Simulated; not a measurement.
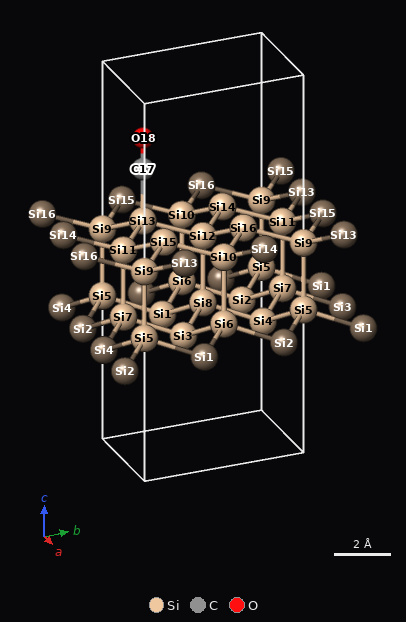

**Figure 1.** The starting structure (ball-and-stick view of the cell of the calculation, with the vacuum cut short, seen slightly off an axis; neighbours outside the cell are drawn fainter; atoms are numbered from 1 in the order of the input). An atom can appear more than once, as a periodic image.

Run report: Si₁₆CO, geometry relaxation (part 1 of 2)

Si₁₆CO (slab, 18 atoms in the cell), computed with DFT PBEsol, scalar-relativistic, plane waves, PAW, PAW set soft_1, no spin polarisation.

The structure derives from an entry of the Crystallography Open Database. The input holds or restrains some coordinates. Forces given for the steps count only the free coordinates. Figures and captions count atoms from 1; the log counts them from 0 in places.

**Input file**
```yaml
crystal:
  lattice:
    - [7.6832158184, 0.0, 0.0]
    - [-3.8416079092, 6.6538600815, 0.0]
    - [0.0, 0.0, 20.5499118087]
  atoms:
    - { symbol: Si, position: [0.1666666667, 0.3333333333, 0.1946480373] }
    - { symbol: Si, position: [0.1666666667, 0.8333333333, 0.1946480373] }
    - { symbol: Si, position: [0.6666666667, 0.3333333333, 0.1946480373] }
    - { symbol: Si, position: [0.6666666667, 0.8333333333, 0.1946480373] }
    - { symbol: Si, position: [0.0, 0.0, 0.2328070785] }
    - { symbol: Si, position: [0.0, 0.5, 0.2328070785] }
    - { symbol: Si, position: [0.5, 0.0, 0.2328070785] }
    - { symbol: Si, position: [0.5, 0.5, 0.2328070785] }
    - { symbol: Si, position: [0.0, 0.0, 0.3529461984] }
    - { symbol: Si, position: [0.0, 0.5, 0.3529461984] }
    - { symbol: Si, position: [0.5, 0.0, 0.3529461984] }
    - { symbol: Si, position: [0.5, 0.5, 0.3529461984] }
    - { symbol: Si, position: [0.3333333333, 0.1666666667, 0.3844255821] }
    - { symbol: Si, position: [0.3333333333, 0.6666666667, 0.3844255821] }
    - { symbol: Si, position: [0.8333333333, 0.1666666667, 0.3844255821] }
    - { symbol: Si, position: [0.8333333333, 0.6666666667, 0.3844255821] }
    - { symbol: C, position: [0.3333333333, 0.1666666667, 0.47785664] }
    - { symbol: O, position: [0.3333333333, 0.1666666667, 0.5338179507] }
basis:
  ecutwfc: 420
kpoints:
  mp_grid: { grid: [6, 6, 1] }
hamiltonian:
  xc: pbesol
  pseudopotentials: { kind: paw, paw: { folder: soft_1 } }
scf:
  occupations: { method: gaussian, width: 0.05 }
output:
  forces: true
  eigenvalues: true
  write_density: true
  write_potential: true
  elf: true
  volumetric_format: npy
relax:
  adjacent_minimum: "off"
  f_tol: 0.025
  max_steps: 30
  constraints: [{ sites: [0, 1, 2, 3, 4, 5, 6, 7] }, { sites: [16, 17], fix: xy }]
efield:
  axis: 3
  dipole_correction: true
  ramp_width: 0.04
```

Hardware: 1 thread of Arm Neoverse V2, 24 GiB of memory available, shared host.

Run as:
```bash
dft run input.yaml --threads 1 --pin off --max-ram 3072MiB --backend cpu --events-out ev --progress --plain --runs-dir out
```

**The program's output**
```
Warning: [file] the record states the generating functional pbe (its physics header spells it `PBE`), which answers neither for hamiltonian.xc's functional nor for the pbesol family's — results may be inconsistent (PPs are generated against a specific XC)
Warning: [file] the record states the generating functional pbe (its physics header spells it `PBE`), which answers neither for hamiltonian.xc's functional nor for the pbesol family's — results may be inconsistent (PPs are generated against a specific XC)
Warning: [file] the record states the generating functional pbe (its physics header spells it `PBE`), which answers neither for hamiltonian.xc's functional nor for the pbesol family's — results may be inconsistent (PPs are generated against a specific XC)
Engine: dft, aarch64-unknown-linux-gnu
Pseudopotentials: kind: paw
Pseudopotential: Si, paw, valence charge 4, recommended cutoff 420 eV (normal), [file]
Pseudopotential: C, paw, valence charge 4, recommended cutoff 420 eV (normal), [file]
Pseudopotential: O, paw, valence charge 6, recommended cutoff 420 eV (normal), [file]
Functional definition: PBEsol
  exchange = pbesol_x
  correlation = pbesol_c
Crystal: 18 atoms, lattice volume = 1050.574 Å³
Basis set: ecut = 420 eV, 20487 PW (Γ), exchange–correlation on 108×108×288 points (8 copies of the dense FFT grid, shifted against one another)
Bands: 55, of which v1, the nominal top of the filled ones, is band 37 counted from 1 (36 counted from 0)
Symmetry: 6 space group operations
Space group: P3m1 (ITA 156), of the structure as read, at distance tolerance 1.0e-4 Å
k-points: 7 of 36 (time reversal used)
Non-local potential: Si, projectors of the file, l = 0: 2, l = 1: 2, l = 2: 1
Non-local potential: C, projectors of the file, l = 0: 2, l = 1: 2, l = 2: 1
Non-local potential: O, projectors of the file, l = 0: 2, l = 1: 2, l = 2: 1
PAW form: soft (Blöchl's): semilocal exchange-correlation on the pseudo side does not see the compensation charge
PAW frozen core: Si, regenerated for the run's functional, and the local potential with it (the file was generated under x = pbe(κ = 0.804, μ = 0.2195149727645171), c = pbe(β = 0.06672455060314922))
PAW frozen core: C, regenerated for the run's functional, and the local potential with it (the file was generated under x = pbe(κ = 0.804, μ = 0.2195149727645171), c = pbe(β = 0.06672455060314922))
PAW frozen core: O, regenerated for the run's functional, and the local potential with it (the file was generated under x = pbe(κ = 0.804, μ = 0.2195149727645171), c = pbe(β = 0.06672455060314922))
PAW one-centre angular grid: Si, 110 points (default); XC on 64 Gauss nodes
PAW one-centre angular grid: C, 110 points (default); XC on 64 Gauss nodes
PAW one-centre angular grid: O, 110 points (default); XC on 64 Gauss nodes
Initial density: superposition of atomic densities (neutral atoms: chi_scale 0, normalization atom)
Initial wavefunctions: pseudopotential atomic-orbital guess
Functional: x = pbesol(κ = 0.804, μ = 0.12345679012345678), c = pbesol(β = 0.046)
SCF iter   1: F=—  HF=-10744.039662 eV  |F-HF|=—  |Δ(HF+E_count)|=         —  Δρ=2.88e-2  dr2=1.24e1  ethr=3.10e-3  p=0.000 e·Å  D=1.20e-7 V/Å  ΔV_dip=-0.00 eV  dr2_dipole=1.10e0  V_vac-E_F(+/−)=6.18/6.18 eV  ⟨swp⟩=10.4  Hψ=2525  notcnv=0  defer=9
efield: sawtooth ramp at fractional position 0.8442 (placed from the atoms, in the widest stretch of the axis that holds none; the zero of the levels goes with the place), width 0.0400; the density the first Hamiltonian is built on has a dipole p = 0.000 e·Å; the dipole correction subtracts the counter field D = 1.20e-7 V/Å, which shifts the + side's vacuum level by -0.00 eV against the − side's; the planar-averaged density in the ramp window peaks in size at 2.3e-7 e/Å³
preconditioner: auto → LDOS  [insulator: Δε(μ)=0.130 eV  Ē_g=7.759 eV  σ=0.050 eV  W_gap=0.92  n_scr=94 (ndim 8)  ℏωp=9.7 eV  f_vac=0.552  D(μ)=1.44/eV (n_scr^D=2)  ε∞_Penn≈2.6  β→1.0]
SCF iter   2: F=—  HF=-10743.145198 eV  |F-HF|=—  |Δ(HF+E_count)|=   8.94e-1  Δρ=2.18e-2  dr2=3.99e1  ethr=3.10e-3  p=0.541 e·Å  D=9.32e-2 V/Å  ΔV_dip=-1.91 eV  dr2_dipole=1.47e1  V_vac-E_F(+/−)=3.35/5.26 eV  ⟨swp⟩=4.3  Hψ=1059  notcnv=0  defer=82  recentre
SCF iter   3: F=—  HF=-10741.334341 eV  |F-HF|=—  |Δ(HF+E_count)|=    1.81e0  Δρ=8.35e-3  dr2=4.53e0  ethr=3.10e-3  p=0.009 e·Å  D=1.60e-3 V/Å  ΔV_dip=-0.03 eV  dr2_dipole=1.76e0  V_vac-E_F(+/−)=5.13/5.17 eV  ⟨swp⟩=4.0  Hψ=821  notcnv=0  defer=82
SCF iter   4: F=—  HF=-10741.149443 eV  |F-HF|=—  |Δ(HF+E_count)|=   1.85e-1  Δρ=4.73e-3  dr2=8.69e-1  ethr=3.10e-3  p=0.142 e·Å  D=2.45e-2 V/Å  ΔV_dip=-0.50 eV  dr2_dipole=2.02e-2  V_vac-E_F(+/−)=4.61/5.11 eV  ⟨swp⟩=2.9  Hψ=608  notcnv=0  defer=82
SCF iter   5: F=—  HF=-10741.012281 eV  |F-HF|=—  |Δ(HF+E_count)|=   1.37e-1  Δρ=1.62e-3  dr2=1.66e-1  ethr=1.17e-3  p=0.140 e·Å  D=2.42e-2 V/Å  ΔV_dip=-0.50 eV  dr2_dipole=5.50e-2  V_vac-E_F(+/−)=4.56/5.05 eV  ⟨swp⟩=2.7  Hψ=627  notcnv=0  defer=82
SCF iter   6: F=—  HF=-10740.999260 eV  |F-HF|=—  |Δ(HF+E_count)|=   1.30e-2  Δρ=1.50e-3  dr2=2.33e-2  ethr=2.25e-4  p=0.187 e·Å  D=3.22e-2 V/Å  ΔV_dip=-0.66 eV  dr2_dipole=2.33e-3  V_vac-E_F(+/−)=4.36/5.03 eV  ⟨swp⟩=2.9  Hψ=660  notcnv=0  defer=82
SCF iter   7: F=—  HF=-10740.994958 eV  |F-HF|=—  |Δ(HF+E_count)|=   4.30e-3  Δρ=1.77e-4  dr2=4.61e-4  ethr=3.15e-5  p=0.178 e·Å  D=3.07e-2 V/Å  ΔV_dip=-0.63 eV  dr2_dipole=1.25e-4  V_vac-E_F(+/−)=4.38/5.02 eV  ⟨swp⟩=2.0  Hψ=675  notcnv=0  defer=82
SCF iter   8: F=—  HF=-10740.995045 eV  |F-HF|=—  |Δ(HF+E_count)|=   8.69e-5  Δρ=9.22e-5  dr2=4.62e-4  ethr=6.22e-7  p=0.174 e·Å  D=2.99e-2 V/Å  ΔV_dip=-0.62 eV  dr2_dipole=1.89e-4  V_vac-E_F(+/−)=4.38/5.00 eV  ⟨swp⟩=2.0  Hψ=554  notcnv=0  defer=82
SCF iter   9: F=—  HF=-10740.995025 eV  |F-HF|=—  |Δ(HF+E_count)|=   2.04e-5  Δρ=2.89e-5  dr2=2.26e-5  ethr=6.22e-7  p=0.171 e·Å  D=2.95e-2 V/Å  ΔV_dip=-0.61 eV  dr2_dipole=3.50e-6  V_vac-E_F(+/−)=4.39/4.99 eV  ⟨swp⟩=2.0  Hψ=381  notcnv=0  defer=82
SCF iter  10: F=-10740.995018 eV  HF=-10740.995023 eV  |F-HF|=4.66e-6  |Δ(HF+E_count)|=   1.71e-6  Δρ=1.42e-5  dr2=7.21e-6  ethr=2.11e-8  p=0.170 e·Å  D=2.93e-2 V/Å  ΔV_dip=-0.60 eV  dr2_dipole=9.79e-7  V_vac-E_F(+/−)=4.39/4.99 eV  ⟨swp⟩=28.6  Hψ=5613  notcnv=0
SCF 1 converged in 10 iterations: F = -10740.995018 eV  dr2 = 7.21e-6
  greatest PAW one-centre occupation: 0.889 electrons in one spin orbital (limit 2), on the O atom at site 17 (counted from 0), in its partial waves of l = 0
relax step   1: F+E_penalty+E_count = -10740.99501840 eV  Δ(F+E_penalty+E_count) = +0.000e0 eV  max|allowed force component| = 1.081e0 eV/Å  Δτ_max = 0.0000 Å  (10 SCF iters, dr2 threshold 1.56e-5 eV, accepted)
Initial density: handed on by an earlier stage of this run
Initial wavefunctions: those handed on with the density
iter 1 solved again at ethr=4.79e-4 eV; its pass at ethr=3.10e-3 eV (dr2=3.55e-1 eV) is discarded
SCF iter   1: F=—  HF=-10741.224163 eV  |F-HF|=—  |Δ(HF+E_count)|=         —  Δρ=7.81e-3  dr2=3.79e-1  ethr=4.79e-4  p=0.170 e·Å  D=2.93e-2 V/Å  ΔV_dip=-0.60 eV  dr2_dipole=7.95e-2  V_vac-E_F(+/−)=4.40/5.00 eV  ⟨swp⟩=1.7  Hψ=1714  notcnv=0  defer=81
efield: sawtooth ramp at fractional position 0.8442 (handed on by an earlier solve), width 0.0400; the density the first Hamiltonian is built on has a dipole p = 0.170 e·Å; the dipole correction subtracts the counter field D = 2.93e-2 V/Å, which shifts the + side's vacuum level by -0.60 eV against the − side's; the planar-averaged density in the ramp window peaks in size at 8.3e-7 e/Å³
preconditioner: auto → LDOS  [insulator: Δε(μ)=0.156 eV  Ē_g=7.541 eV  σ=0.050 eV  W_gap=0.62  n_scr=94 (ndim 8)  ℏωp=9.7 eV  f_vac=0.570  D(μ)=6.64/eV (n_scr^D=24)  ε∞_Penn≈2.7  β→1.0]
SCF iter   2: F=—  HF=-10741.205501 eV  |F-HF|=—  |Δ(HF+E_count)|=   1.87e-2  Δρ=3.02e-3  dr2=4.41e-1  ethr=4.79e-4  p=0.088 e·Å  D=1.52e-2 V/Å  ΔV_dip=-0.31 eV  dr2_dipole=1.44e-1  V_vac-E_F(+/−)=4.62/4.93 eV  ⟨swp⟩=3.0  Hψ=631  notcnv=0  defer=81
SCF iter   3: F=—  HF=-10741.171720 eV  |F-HF|=—  |Δ(HF+E_count)|=   3.38e-2  Δρ=4.99e-4  dr2=5.88e-3  ethr=4.79e-4  p=0.135 e·Å  D=2.32e-2 V/Å  ΔV_dip=-0.48 eV  dr2_dipole=1.21e-3  V_vac-E_F(+/−)=4.49/4.96 eV  ⟨swp⟩=2.0  Hψ=498  notcnv=0  defer=81
SCF iter   4: F=—  HF=-10741.171268 eV  |F-HF|=—  |Δ(HF+E_count)|=   4.53e-4  Δρ=1.17e-4  dr2=3.45e-4  ethr=7.95e-6  p=0.127 e·Å  D=2.18e-2 V/Å  ΔV_dip=-0.45 eV  dr2_dipole=3.55e-5  V_vac-E_F(+/−)=4.51/4.96 eV  ⟨swp⟩=2.1  Hψ=617  notcnv=0  defer=80
SCF iter   5: F=-10741.171220 eV  HF=-10741.171250 eV  |F-HF|=2.97e-5  |Δ(HF+E_count)|=   1.79e-5  Δρ=3.48e-5  dr2=3.95e-5  ethr=9.87e-8  p=0.126 e·Å  D=2.18e-2 V/Å  ΔV_dip=-0.45 eV  dr2_dipole=7.32e-6  V_vac-E_F(+/−)=4.51/4.96 eV  ⟨swp⟩=24.4  Hψ=4845  notcnv=0
SCF 2 converged in 5 iterations: F = -10741.171220 eV  dr2 = 3.95e-5
relax step   2: F+E_penalty+E_count = -10741.17121993 eV  Δ(F+E_penalty+E_count) = -1.762e-1 eV  max|allowed force component| = 6.211e-1 eV/Å  Δτ_max = 0.1428 Å  (5 SCF iters, dr2 threshold 7.30e-5 eV, accepted)
iter 1 solved again at ethr=4.87e-4 eV; its pass at ethr=3.10e-3 eV (dr2=3.61e-1 eV) is discarded
SCF iter   1: F=—  HF=-10741.274537 eV  |F-HF|=—  |Δ(HF+E_count)|=         —  Δρ=7.95e-3  dr2=3.84e-1  ethr=4.87e-4  p=0.126 e·Å  D=2.18e-2 V/Å  ΔV_dip=-0.45 eV  dr2_dipole=8.23e-2  V_vac-E_F(+/−)=4.51/4.95 eV  ⟨swp⟩=1.7  Hψ=1774  notcnv=0  defer=63
efield: sawtooth ramp at fractional position 0.8442 (handed on by an earlier solve), width 0.0400; the density the first Hamiltonian is built on has a dipole p = 0.126 e·Å; the dipole correction subtracts the counter field D = 2.18e-2 V/Å, which shifts the + side's vacuum level by -0.45 eV against the − side's; the planar-averaged density in the ramp window peaks in size at 6.4e-7 e/Å³
preconditioner: auto → LDOS  [metal: Δε(μ)=0.046 eV  Ē_g=7.536 eV  σ=0.050 eV  W_gap=0.45  n_scr=94 (ndim 8)  ℏωp=9.7 eV  f_vac=0.571  D(μ)=7.86/eV (n_scr^D=36)  β→1.0]
SCF iter   2: F=—  HF=-10741.248716 eV  |F-HF|=—  |Δ(HF+E_count)|=   2.58e-2  Δρ=2.58e-3  dr2=3.52e-1  ethr=4.87e-4  p=0.045 e·Å  D=7.72e-3 V/Å  ΔV_dip=-0.16 eV  dr2_dipole=1.13e-1  V_vac-E_F(+/−)=4.73/4.89 eV  ⟨swp⟩=3.0  Hψ=636  notcnv=0  defer=63
SCF iter   3: F=—  HF=-10741.226354 eV  |F-HF|=—  |Δ(HF+E_count)|=   2.24e-2  Δρ=9.69e-4  dr2=8.51e-2  ethr=4.76e-4  p=0.105 e·Å  D=1.81e-2 V/Å  ΔV_dip=-0.37 eV  dr2_dipole=3.07e-2  V_vac-E_F(+/−)=4.55/4.92 eV  ⟨swp⟩=2.7  Hψ=467  notcnv=0  defer=65
SCF iter   4: F=—  HF=-10741.220855 eV  |F-HF|=—  |Δ(HF+E_count)|=   5.50e-3  Δρ=3.60e-4  dr2=9.27e-3  ethr=1.15e-4  p=0.089 e·Å  D=1.52e-2 V/Å  ΔV_dip=-0.31 eV  dr2_dipole=3.13e-3  V_vac-E_F(+/−)=4.60/4.91 eV  ⟨swp⟩=1.3  Hψ=346  notcnv=0  defer=76
SCF iter   5: F=—  HF=-10741.220325 eV  |F-HF|=—  |Δ(HF+E_count)|=   5.31e-4  Δρ=1.56e-4  dr2=9.71e-4  ethr=1.25e-5  p=0.083 e·Å  D=1.42e-2 V/Å  ΔV_dip=-0.29 eV  dr2_dipole=2.09e-4  V_vac-E_F(+/−)=4.62/4.91 eV  ⟨swp⟩=1.0  Hψ=306  notcnv=0  defer=76
SCF iter   6: F=—  HF=-10741.220262 eV  |F-HF|=—  |Δ(HF+E_count)|=   6.29e-5  Δρ=7.09e-5  dr2=1.94e-4  ethr=1.31e-6  p=0.081 e·Å  D=1.40e-2 V/Å  ΔV_dip=-0.29 eV  dr2_dipole=3.43e-5  V_vac-E_F(+/−)=4.62/4.91 eV  ⟨swp⟩=2.6  Hψ=573  notcnv=0  defer=76
SCF iter   7: F=—  HF=-10741.220250 eV  |F-HF|=—  |Δ(HF+E_count)|=   1.17e-5  Δρ=3.46e-5  dr2=8.03e-5  ethr=2.62e-7  p=0.081 e·Å  D=1.39e-2 V/Å  ΔV_dip=-0.29 eV  dr2_dipole=2.61e-5  V_vac-E_F(+/−)=4.62/4.91 eV  ⟨swp⟩=2.0  Hψ=423  notcnv=0  defer=76
SCF iter   8: F=-10741.220221 eV  HF=-10741.220246 eV  |F-HF|=2.54e-5  |Δ(HF+E_count)|=   4.26e-6  Δρ=1.72e-5  dr2=2.19e-5  ethr=3.26e-8  p=0.081 e·Å  D=1.39e-2 V/Å  ΔV_dip=-0.29 eV  dr2_dipole=7.29e-6  V_vac-E_F(+/−)=4.62/4.91 eV  ⟨swp⟩=23.7  Hψ=4579  notcnv=0
SCF 3 converged in 8 iterations: F = -10741.220221 eV  dr2 = 2.19e-5
  greatest PAW one-centre occupation: 0.888 electrons in one spin orbital (limit 2), on the O atom at site 17 (counted from 0), in its partial waves of l = 0
relax step   3: F+E_penalty+E_count = -10741.22022065 eV  Δ(F+E_penalty+E_count) = -4.900e-2 eV  max|allowed force component| = 7.060e-2 eV/Å  Δτ_max = 0.1469 Å  (8 SCF iters, dr2 threshold 2.41e-5 eV, accepted)
SCF iter   1: F=—  HF=-10741.221309 eV  |F-HF|=—  |Δ(HF+E_count)|=         —  Δρ=7.14e-4  dr2=1.97e-3  ethr=4.82e-5  p=0.081 e·Å  D=1.39e-2 V/Å  ΔV_dip=-0.29 eV  dr2_dipole=1.33e-4  V_vac-E_F(+/−)=4.63/4.91 eV  ⟨swp⟩=2.7  Hψ=820  notcnv=0  defer=79
efield: sawtooth ramp at fractional position 0.8442 (handed on by an earlier solve), width 0.0400; the density the first Hamiltonian is built on has a dipole p = 0.081 e·Å; the dipole correction subtracts the counter field D = 1.39e-2 V/Å, which shifts the + side's vacuum level by -0.29 eV against the − side's; the planar-averaged density in the ramp window peaks in size at 6.8e-7 e/Å³
preconditioner: auto → LDOS  [insulator: Δε(μ)=0.154 eV  Ē_g=7.535 eV  σ=0.050 eV  W_gap=0.67  n_scr=94 (ndim 8)  ℏωp=9.7 eV  f_vac=0.571  D(μ)=8.40/eV (n_scr^D=36)  ε∞_Penn≈2.7  β→1.0]
SCF iter   2: F=—  HF=-10741.220952 eV  |F-HF|=—  |Δ(HF+E_count)|=   3.57e-4  Δρ=1.60e-4  dr2=8.80e-4  ethr=2.66e-6  p=0.084 e·Å  D=1.45e-2 V/Å  ΔV_dip=-0.30 eV  dr2_dipole=2.55e-4  V_vac-E_F(+/−)=4.62/4.91 eV  ⟨swp⟩=2.0  Hψ=533  notcnv=0  defer=79
SCF iter   3: F=—  HF=-10741.220897 eV  |F-HF|=—  |Δ(HF+E_count)|=   5.47e-5  Δρ=7.11e-5  dr2=3.81e-4  ethr=1.19e-6  p=0.081 e·Å  D=1.39e-2 V/Å  ΔV_dip=-0.29 eV  dr2_dipole=1.26e-4  V_vac-E_F(+/−)=4.63/4.91 eV  ⟨swp⟩=2.0  Hψ=549  notcnv=0  defer=79
SCF iter   4: F=—  HF=-10741.220865 eV  |F-HF|=—  |Δ(HF+E_count)|=   3.20e-5  Δρ=2.79e-5  dr2=1.68e-5  ethr=5.14e-7  p=0.082 e·Å  D=1.41e-2 V/Å  ΔV_dip=-0.29 eV  dr2_dipole=3.49e-6  V_vac-E_F(+/−)=4.62/4.91 eV  ⟨swp⟩=1.1  Hψ=307  notcnv=0  defer=79
SCF iter   5: F=—  HF=-10741.220950 eV  |F-HF|=—  |Δ(HF+E_count)|=   8.43e-5  Δρ=5.72e-6  dr2=9.47e-7  ethr=2.27e-8  p=0.082 e·Å  D=1.42e-2 V/Å  ΔV_dip=-0.29 eV  dr2_dipole=4.83e-8  V_vac-E_F(+/−)=4.62/4.91 eV  ⟨swp⟩=2.0  Hψ=556  notcnv=0  defer=79
SCF iter   6: F=—  HF=-10741.220950 eV  |F-HF|=—  |Δ(HF+E_count)|=   4.42e-7  Δρ=3.44e-6  dr2=6.85e-7  ethr=1.28e-9  p=0.082 e·Å  D=1.42e-2 V/Å  ΔV_dip=-0.29 eV  dr2_dipole=1.75e-7  V_vac-E_F(+/−)=4.62/4.91 eV  ⟨swp⟩=2.0  Hψ=495  notcnv=0  defer=79
SCF iter   7: F=—  HF=-10741.220950 eV  |F-HF|=—  |Δ(HF+E_count)|=   3.25e-8  Δρ=1.98e-6  dr2=2.98e-7  ethr=9.26e-10  p=0.082 e·Å  D=1.42e-2 V/Å  ΔV_dip=-0.29 eV  dr2_dipole=9.85e-8  V_vac-E_F(+/−)=4.62/4.91 eV  ⟨swp⟩=1.6  Hψ=400  notcnv=0  defer=79
SCF iter   8: F=-10741.220950 eV  HF=-10741.220950 eV  |F-HF|=1.87e-8  |Δ(HF+E_count)|=   1.44e-8  Δρ=8.58e-7  dr2=4.12e-8  ethr=1.35e-10  p=0.082 e·Å  D=1.42e-2 V/Å  ΔV_dip=-0.29 eV  dr2_dipole=9.35e-9  V_vac-E_F(+/−)=4.62/4.91 eV  ⟨swp⟩=18.9  Hψ=3524  notcnv=0
SCF 4 converged in 8 iterations: F = -10741.220950 eV  dr2 = 4.12e-8
relax step   4: F+E_penalty+E_count = -10741.22095011 eV  Δ(F+E_penalty+E_count) = -7.295e-4 eV  max|allowed force component| = 1.443e-2 eV/Å  Δτ_max = 0.0134 Å  (8 SCF iters, accepted)
```

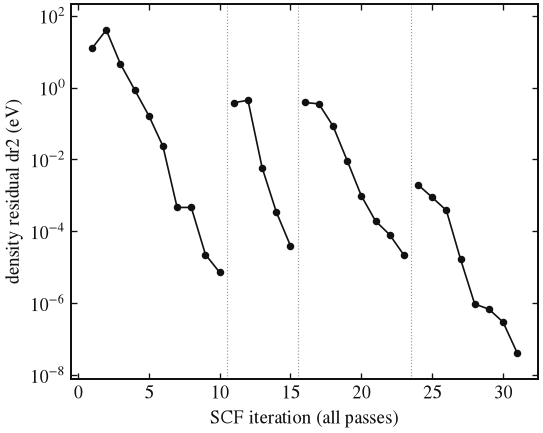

**Figure 2.** Convergence of the self-consistent field: density residual dr2 against the SCF iteration. The dotted lines part the SCF passes of the relaxation: geometry steps, rejected trials and re-solves on a re-selected basis. The passes take 10, 5, 8 and 8 iterations.

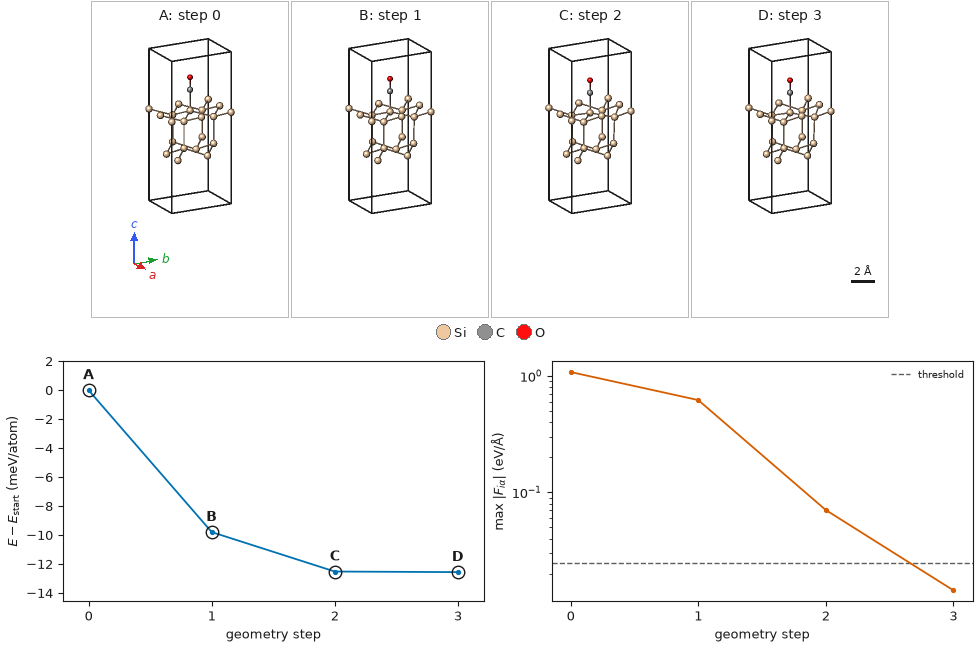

**Figure 3.** Frames of the restrained relaxation (ball-and-stick view of the cell of the calculation, with the vacuum cut short (origin shifted), seen slightly off an axis) above the curves, on which the letters mark them (the first geometry is step 0 here and step 1 in the log).

Cost: the PBEsol relaxation behind this (18 atoms in its input) needed 3.3 min on one thread of Arm Neoverse V2. The machine was shared, so the time is rough. The program was a development build.
